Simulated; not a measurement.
# CaC₂: density of states around the gap, and what it means for S

CaC₂ in the orthorhombic space group Immm, with a = 3.731 Å, b = 4.846 Å and c = 5.261 Å. Bands from the unnamed code (PBEsol, 12 × 12 × 12 k-points) were interpolated to a fine mesh. Transport follows from them with one relaxation time τ for all states and with bands that stay as they are when carriers are added.

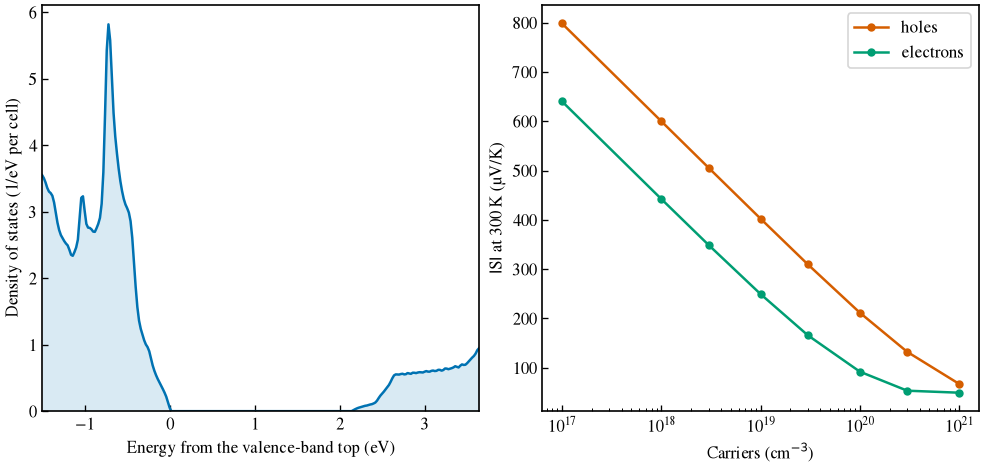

The computed gap is 2.15 eV; gaps from PBEsol are as a rule too small. Within 0.3 eV of the edges of the gap the cell has 0.17 states below and 0.024 above, both spins counted. Where an edge holds more states, the same number of carriers leaves the Fermi level further out of the band, so |S| is larger for holes: 212 against 92 µV/K for electrons at 10²⁰ cm⁻³. The run says nothing on whether this crystal structure is the stable one.

Wall times in the study that this comes from, which may hold more runs than are used here (unnamed code, PBEsol, CaC2, 3 atoms, cutoff 420 eV), all on 4 threads of Arm Neoverse V1, shared host:

| run | k-mesh | dense mesh | runs | wall time |
| --- | --- | --- | --- | --- |
| SCF | 6×6×6 | – | 1 | 0.65 s |
| relaxation of atoms | 8×8×8 | – | 1 | 3.2 s |
| SCF, dense-mesh levels and bands, from a saved state | 8×8×8 | 12×12×12 | 1 | 3.4 s |
| SCF and states at listed k-points, from a saved state | 8×8×8 | – | 3 | 1.5 to 2.7 s each |
